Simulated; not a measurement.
GaAs: single-point calculation

GaAs (F-43m, 16 atoms in the cell), computed with DFT, LDA, plane waves, PAW, no spin polarisation.

The structure derives from a Materials Project entry. Figures and captions count atoms from 1; the log counts them from 0 in places.

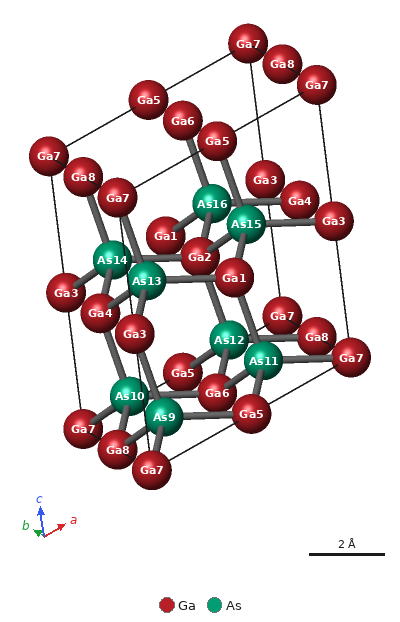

Figure 1. The structure as given in the input (ball-and-stick view of the cell of the calculation, seen slightly off an axis; atoms are numbered from 1 in the order of the input).

## The input
```yaml
crystal:
  lattice:
    - [0.0, 5.603381592, -5.603381592]
    - [5.603381592, 5.603381592, 0.0]
    - [5.603381592, 0.0, -5.603381592]
  atoms:
    - { symbol: Ga, position: [0.5, 0.0, 0.5] }
    - { symbol: Ga, position: [0.5, 0.5, 0.5] }
    - { symbol: Ga, position: [0.0, 0.0, 0.5] }
    - { symbol: Ga, position: [0.0, 0.5, 0.5] }
    - { symbol: Ga, position: [0.5, 0.0, 0.0] }
    - { symbol: Ga, position: [0.5, 0.5, 0.0] }
    - { symbol: Ga, position: [0.0, 0.0, 0.0] }
    - { symbol: Ga, position: [0.0, 0.5, 0.0] }
    - { symbol: As, position: [0.125, 0.125, 0.125] }
    - { symbol: As, position: [0.125, 0.625, 0.125] }
    - { symbol: As, position: [0.625, 0.125, 0.125] }
    - { symbol: As, position: [0.625, 0.625, 0.125] }
    - { symbol: As, position: [0.125, 0.125, 0.625] }
    - { symbol: As, position: [0.125, 0.625, 0.625] }
    - { symbol: As, position: [0.625, 0.125, 0.625] }
    - { symbol: As, position: [0.625, 0.625, 0.625] }
basis:
  ecutwfc: 420
  xc_grid: 2
kpoints:
  mp_grid: { grid: [3, 3, 3], shift: [0.0, 0.0, 0.0] }
hamiltonian:
  xc: lda
scf:
  occupations: { method: gaussian, width: 0.02 }
  convergence: { dr2_threshold: 1.0e-08 }
  mixing: { preconditioner: ldos }
output:
  forces: true
  eigenvalues: true
  stress: true
```

Machine: 4 threads of Intel Xeon @ 2.50GHz (Skylake/Cascade Lake), 64 GiB of memory available, shared host.

Launched with:
```bash
dft run input.yaml --threads 4 --pin off --max-ram 8192MiB --backend cpu --events-out ev --progress --plain --runs-dir out
```

## The program's output
```
Warning: output.stress: scf.convergence.dr2_threshold = 1e-8 eV is looser than the 1.6e-9 eV advised for a printed stress (1e-10 eV for each atom of the cell: 16). What an SCF threshold leaves in a stress goes as its square root, and in the free energy as the threshold itself, and one threshold admits the most on a small cell: of the crystals measured, under no hybrid functional and no lock of the moments, on runs that ended without the residual-converged pass, on stresses that held no estimate of that error, the worst erred by over 100 MPa in a component at 1e-7 eV an atom and by under 5 at 1e-10. Set scf.convergence.dr2_threshold to 1.6e-9 eV or tighter. The threshold is an SCF's pass mark: one that does not reach it within its budget of iterations ends unconverged, or closes short of it on a stop that the run arms, and scf.convergence.dr2_threshold's page says what that costs each kind of run
Engine: dft, x86_64-unknown-linux-gnu
Pseudopotentials: kind: paw
Pseudopotential: Ga, paw, valence charge 13, recommended cutoff 420 eV (normal), Ga.paw
Pseudopotential: As, paw, valence charge 15, recommended cutoff 420 eV (normal), As.paw
Functional definition: SPW92
  exchange = slater_x
  correlation = pw_c
Crystal: 16 atoms, lattice volume = 351.869 Å³
Basis set: ecut = 420 eV, 6855 PW (Γ), exchange–correlation on 108×108×108 points (8 copies of the dense FFT grid, shifted against one another)
Bands: 135, of which v1, the nominal top of the filled ones, is band 112 counted from 1 (111 counted from 0)
Symmetry: 192 space group operations
Space group: F-43m (ITA 216), of the structure as read, at distance tolerance 7.1e-5 Å
k-points: 4 of 27 (time reversal used)
Non-local potential: Ga, projectors of the file, l = 0: 2, l = 1: 2, l = 2: 3, l = 3: 1
Non-local potential: As, projectors of the file, l = 0: 2, l = 1: 2, l = 2: 3, l = 3: 1
PAW form: soft (Blöchl's): semilocal exchange-correlation on the pseudo side does not see the compensation charge
PAW frozen core: Ga, regenerated for the run's functional, and the local potential with it (the file was generated under x = pbe(κ = 0.804, μ = 0.2195149727645171), c = pbe(β = 0.06672455060314922))
PAW frozen core: As, regenerated for the run's functional, and the local potential with it (the file was generated under x = pbe(κ = 0.804, μ = 0.2195149727645171), c = pbe(β = 0.06672455060314922))
PAW one-centre angular grid: Ga, 590 points (default); XC on 64 Gauss nodes
PAW one-centre angular grid: As, 590 points (default); XC on 64 Gauss nodes
Initial density: superposition of atomic densities (neutral atoms: chi_scale 0, normalization atom), corrected by the library's trained network
Initial wavefunctions: pseudopotential atomic-orbital guess
Functional: x = slater, c = lda
SCF iter   1: F=—  HF=-67850.184898 eV  |F-HF|=—  |Δ(HF+E_count)|=         —  Δρ=4.69e-3  dr2=4.43e-2  ethr=1.77e-3  ⟨swp⟩=6.0  Hψ=1796  notcnv=0  defer=1
SCF iter   2: F=—  HF=-67850.171956 eV  |F-HF|=—  |Δ(HF+E_count)|=   1.29e-2  Δρ=1.82e-3  dr2=1.99e-2  ethr=1.98e-5  ⟨swp⟩=2.5  Hψ=1099  notcnv=0  defer=68
SCF iter   3: F=—  HF=-67850.162310 eV  |F-HF|=—  |Δ(HF+E_count)|=   9.65e-3  Δρ=5.44e-4  dr2=1.66e-3  ethr=8.89e-6  ⟨swp⟩=2.2  Hψ=945  notcnv=0  defer=48
automatic band count: iteration 3 solves 130 bands in place of 135: the levels show a gap, and the empty bands left out lie too high to hold charge; the band table lists the bands solved (type scf.n_extra_bands for more)
SCF iter   4: F=—  HF=-67850.161306 eV  |F-HF|=—  |Δ(HF+E_count)|=   1.00e-3  Δρ=1.68e-4  dr2=5.94e-5  ethr=7.41e-7  ⟨swp⟩=2.0  Hψ=920  notcnv=0  defer=48
SCF iter   5: F=—  HF=-67850.161203 eV  |F-HF|=—  |Δ(HF+E_count)|=   1.03e-4  Δρ=2.97e-5  dr2=3.19e-6  ethr=2.65e-8  ⟨swp⟩=2.0  Hψ=760  notcnv=0  defer=48
SCF iter   6: F=—  HF=-67850.161186 eV  |F-HF|=—  |Δ(HF+E_count)|=   1.65e-5  Δρ=6.24e-6  dr2=7.11e-8  ethr=1.42e-9  ⟨swp⟩=2.0  Hψ=903  notcnv=0  defer=48
SCF iter   7: F=-67850.161186 eV  HF=-67850.161186 eV  |F-HF|=1.16e-10  |Δ(HF+E_count)|=   9.74e-9  Δρ=1.34e-6  dr2=3.25e-9  ethr=4.46e-12  ⟨swp⟩=8.5  Hψ=2258  notcnv=0
SCF 1 converged in 7 iterations: F = -67850.161186 eV  dr2 = 3.25e-9
  greatest PAW one-centre occupation: 0.999 electrons in one spin orbital (limit 2), on the As atom at site 15 (counted from 0), in its partial waves of l = 2
```

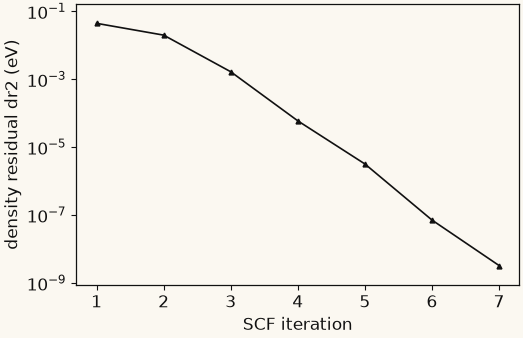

Figure 2. Convergence of the self-consistent field: density residual dr2 against the SCF iteration. The residual falls at every step.

```
SCF converged after 7 iterations
Free energy (F): -67850.161186 eV
Harris-Foulkes:  -67850.161186 eV  (|F-HF|=1.16e-10)
Internal energy: -67850.161186 eV  (E = F + TS)
E sigma→0 (E₀):  -67850.161186 eV
Fermi energy:    8.489739 eV
--- Per-component energies (eV) ---
  E_band       = -2518.217518
  E_kinetic    = 1768.078414
  E_local      = -31105.062647  (includes V_loc(G=0)·N_el)
  E_nonlocal   = -1907.696012
  E_hartree    = 15668.757109
  E_xc         = -1186.272096
  E_vxc        = -1110.954777  (∫ρ·V_xc dr)
  E_paw        = -29334.695727  (= ΣΔE_a)
  E_vpaw       = -1500.102670  (= ΣTr[D̂ρ^β])
  E_aug_tail   = -0.000853  (compensation charges beyond the density's cutoff)
  E_ewald      = -21783.699055
  E_core_change = 30.429680  (= ΣΔE_core)
  E_smearing   = -0.000000  (= −TS)
  E_closure    = -0.000000  (closes the sum)
  Σ components = -67850.161186   (vs F -67850.161186, Δ=0.00e0)
--- Forces (eV/Å), atoms counted from 1 ---
  atom   1  Ga     0.00000000     0.00000000    -0.00000000
  atom   2  Ga     0.00000000     0.00000000    -0.00000000
  atom   3  Ga     0.00000000     0.00000000     0.00000000
  atom   4  Ga     0.00000000     0.00000000    -0.00000000
  atom   5  Ga     0.00000000     0.00000000    -0.00000000
  atom   6  Ga     0.00000000    -0.00000000    -0.00000000
  atom   7  Ga     0.00000000     0.00000000     0.00000000
  atom   8  Ga     0.00000000     0.00000000    -0.00000000
  atom   9  As    -0.00000000    -0.00000000    -0.00000000
  atom  10  As    -0.00000000    -0.00000000     0.00000000
  atom  11  As    -0.00000000    -0.00000000    -0.00000000
  atom  12  As    -0.00000000    -0.00000000     0.00000000
  atom  13  As    -0.00000000    -0.00000000     0.00000000
  atom  14  As    -0.00000000    -0.00000000    -0.00000000
  atom  15  As    -0.00000000    -0.00000000     0.00000000
  atom  16  As    -0.00000000    -0.00000000     0.00000000
  max |Σ_I F_I| component: 7.07e-16 eV/Å
--- Stress (GPa, compression-positive) ---
       -0.046666      -0.000000      -0.000000
        0.000000      -0.046666      -0.000000
       -0.000000      -0.000000      -0.046666
  P = ⅓ Tr σ = -0.0467 GPa (-0.467 kbar)
--- Band table (eV) ---
  k-point 0: bands = ["-27.0681", "-27.0681", "-27.0681", "-27.0671", "-27.0671", "-27.0671", "-27.0669", "-27.0669", "-27.0669", "-27.0669", "-27.0662", "-27.0662", "-27.0662", "-27.0662", "-27.0662", "-27.0662", "-27.0662", "-27.0662", "-27.0651", "-27.0651", "-27.0651", "-27.0651", "-27.0651", "-27.0651", "-27.0567", "-27.0567", "-27.0567", "-27.0561", "-27.0561", "-27.0558", "-27.0558", "-27.0558", "-27.0558", "-27.0558", "-27.0558", "-27.0558", "-27.0558", "-27.0550", "-27.0550", "-27.0550", "-6.8354", "-6.8354", "-6.8354", "-6.8021", "-6.8021", "-6.8021", "-6.8021", "-6.7141", "-6.7141", "-6.7141", "-6.6932", "-6.6932", "-6.6932", "-6.6932", "-6.6932", "-6.6932", "-6.6932", "-6.6932", "-6.6604", "-6.6604", "-6.6604", "-6.6604", "-6.6604", "-6.6604", "-6.6585", "-6.6585", "-6.6585", "-6.6297", "-6.6297", "-6.6257", "-6.6257", "-6.6257", "-6.6257", "-6.6257", "-6.6257", "-6.6257", "-6.6257", "-6.6165", "-6.6165", "-6.6165", "-4.7308", "-2.8880", "-2.8880", "-2.8880", "-2.8880", "-2.1177", "-2.1177", "-2.1177", "1.2438", "1.2438", "1.2438", "1.4058", "1.4058", "1.4058", "1.4058", "5.4662", "5.4662", "5.4662", "5.4662", "5.4662", "5.4662", "7.0620", "7.0620", "7.0620", "7.0620", "7.0620", "7.0620", "7.0620", "7.0620", "8.2484", "8.2484", "8.2484", "8.7301", "9.1651", "9.1651", "9.1651", "9.1651", "9.5416", "9.5416", "9.5416", "9.7858", "9.7858", "9.7858", "11.9352", "11.9352", "11.9352", "12.8473", "12.8473", "12.8473", "12.8473"]
  k-point 1: bands = ["-27.0677", "-27.0677", "-27.0677", "-27.0671", "-27.0669", "-27.0669", "-27.0669", "-27.0669", "-27.0669", "-27.0669", "-27.0664", "-27.0664", "-27.0661", "-27.0661", "-27.0661", "-27.0659", "-27.0659", "-27.0659", "-27.0655", "-27.0655", "-27.0655", "-27.0654", "-27.0654", "-27.0654", "-27.0565", "-27.0565", "-27.0565", "-27.0560", "-27.0560", "-27.0560", "-27.0560", "-27.0560", "-27.0559", "-27.0559", "-27.0556", "-27.0556", "-27.0556", "-27.0552", "-27.0552", "-27.0552", "-6.8241", "-6.8241", "-6.8241", "-6.8065", "-6.8065", "-6.8065", "-6.7828", "-6.7394", "-6.7077", "-6.7077", "-6.6970", "-6.6970", "-6.6888", "-6.6888", "-6.6888", "-6.6842", "-6.6842", "-6.6842", "-6.6725", "-6.6725", "-6.6725", "-6.6676", "-6.6676", "-6.6676", "-6.6494", "-6.6494", "-6.6494", "-6.6340", "-6.6340", "-6.6340", "-6.6300", "-6.6300", "-6.6281", "-6.6281", "-6.6243", "-6.6243", "-6.6243", "-6.6200", "-6.6200", "-6.6200", "-4.3984", "-3.5376", "-2.7542", "-2.7542", "-2.7542", "-2.3870", "-2.3870", "-2.3870", "1.6737", "1.6737", "1.6737", "1.6741", "1.6741", "1.6741", "2.7141", "4.8341", "4.8341", "4.8341", "5.4567", "5.5002", "5.5002", "5.5002", "5.7750", "5.7750", "5.7750", "6.5424", "6.5424", "6.5424", "7.2836", "7.2836", "7.8495", "7.8495", "9.3877", "9.8383", "9.9672", "9.9672", "9.9672", "10.5106", "10.5106", "10.5106", "11.5076", "11.5076", "11.5076", "12.5002", "12.5002", "12.6645", "12.6645", "12.6645", "12.9033", "12.9171"]
  k-point 2: bands = ["-27.0679", "-27.0674", "-27.0674", "-27.0674", "-27.0667", "-27.0667", "-27.0667", "-27.0667", "-27.0666", "-27.0666", "-27.0663", "-27.0663", "-27.0663", "-27.0663", "-27.0661", "-27.0661", "-27.0661", "-27.0661", "-27.0658", "-27.0658", "-27.0656", "-27.0656", "-27.0651", "-27.0651", "-27.0565", "-27.0564", "-27.0564", "-27.0562", "-27.0559", "-27.0559", "-27.0559", "-27.0559", "-27.0558", "-27.0558", "-27.0558", "-27.0558", "-27.0558", "-27.0553", "-27.0553", "-27.0553", "-6.8255", "-6.8255", "-6.8112", "-6.7993", "-6.7993", "-6.7993", "-6.7993", "-6.7525", "-6.7012", "-6.7012", "-6.6901", "-6.6901", "-6.6901", "-6.6901", "-6.6884", "-6.6884", "-6.6884", "-6.6884", "-6.6749", "-6.6749", "-6.6744", "-6.6744", "-6.6659", "-6.6659", "-6.6504", "-6.6458", "-6.6458", "-6.6356", "-6.6303", "-6.6303", "-6.6303", "-6.6303", "-6.6286", "-6.6286", "-6.6286", "-6.6286", "-6.6264", "-6.6227", "-6.6227", "-6.6198", "-4.2879", "-3.1134", "-2.9926", "-2.9926", "-2.9926", "-2.9926", "-2.0699", "-2.0699", "1.3861", "1.3861", "2.1087", "2.1087", "2.1087", "2.1087", "2.7649", "4.7620", "4.7620", "4.9024", "4.9024", "5.2922", "5.2922", "5.2922", "5.2922", "5.4742", "5.9325", "5.9325", "6.9983", "6.9983", "6.9983", "6.9983", "7.1878", "7.1878", "9.6820", "10.6713", "10.6713", "10.6713", "10.6713", "10.7016", "10.7861", "11.3270", "11.4203", "11.4203", "11.6557", "11.6557", "12.9151", "12.9151", "12.9151", "12.9151", "13.5337", "13.5337"]
  k-point 3: bands = ["-27.0673", "-27.0673", "-27.0672", "-27.0672", "-27.0670", "-27.0670", "-27.0668", "-27.0668", "-27.0666", "-27.0664", "-27.0664", "-27.0664", "-27.0662", "-27.0662", "-27.0661", "-27.0661", "-27.0661", "-27.0661", "-27.0659", "-27.0656", "-27.0656", "-27.0656", "-27.0654", "-27.0654", "-27.0562", "-27.0562", "-27.0562", "-27.0562", "-27.0561", "-27.0561", "-27.0561", "-27.0561", "-27.0558", "-27.0556", "-27.0556", "-27.0555", "-27.0555", "-27.0555", "-27.0555", "-27.0555", "-6.8163", "-6.8160", "-6.8160", "-6.8079", "-6.8079", "-6.7859", "-6.7859", "-6.7689", "-6.7002", "-6.6966", "-6.6919", "-6.6919", "-6.6892", "-6.6892", "-6.6845", "-6.6845", "-6.6839", "-6.6839", "-6.6816", "-6.6773", "-6.6773", "-6.6734", "-6.6721", "-6.6721", "-6.6413", "-6.6413", "-6.6389", "-6.6388", "-6.6388", "-6.6385", "-6.6385", "-6.6331", "-6.6278", "-6.6267", "-6.6264", "-6.6264", "-6.6238", "-6.6238", "-6.6236", "-6.6236", "-3.8828", "-3.5915", "-3.5915", "-2.8481", "-2.8481", "-2.3161", "-2.3148", "-2.3148", "1.5787", "1.5787", "1.6198", "2.3000", "2.3000", "3.3874", "3.3874", "4.0248", "4.1069", "4.4339", "4.4339", "4.8976", "4.8976", "5.6817", "5.6817", "6.0542", "6.1073", "6.1073", "6.2139", "6.3027", "6.3027", "6.6123", "6.6123", "7.6998", "10.3774", "10.6801", "10.6801", "10.8184", "11.6402", "11.6403", "11.8351", "11.8351", "11.9983", "11.9983", "12.0642", "12.0642", "12.5188", "12.5188", "12.6892", "12.8042", "13.2646", "13.2646"]
```

## Results in brief

```tsv
quantity	value
outcome	converged
space group (tolerance 0.01 Å)	F-43m (216)
electrons treated	224
free energy	−67850.1612 eV
Fermi energy	8.490 eV
gap on the k-point mesh	0.48 eV
pressure	−0.05 GPa
largest force (length of the vector)	under 0.001 eV/Å
wall time	3.9 s (CPU time 13 s)
peak memory	1.1 GiB
```

## Remarks

Settings chosen away from the usual ones: scf.convergence.dr2_threshold set to 1e-08; scf.mixing.preconditioner set to ldos. The program warns: the SCF threshold is looser than advised for the printed stress.
